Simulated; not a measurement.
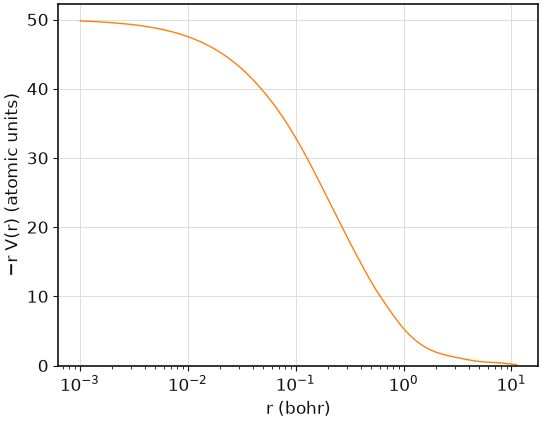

System: a free Sn atom, configuration [Kr] 4d10 5s2 5p2 (high spin). Method: scalar-relativistic Kohn-Sham, PBE, spin-polarised, spherical densities, finite nucleus; computed with the in-house radial solver.

The plot shows the screened charge −r V(r) of the Kohn-Sham potential of spin up.

Question: Describe it and give its main numbers.

Answer: Close to the nucleus it reaches 49.8, near the nuclear charge 50; inside the finite nucleus, left of the plot, it would fall to zero. It falls through 25, midway between the nuclear and the ionic charge, at r = 0.19 bohr, and stands at 0.15 at the end of the plot (r = 11 bohr); the net charge is 0. The exact potential would level off one unit above the net charge.

Time and hardware: the run behind this took 0.25 s of wall time on one thread (processor not recorded).
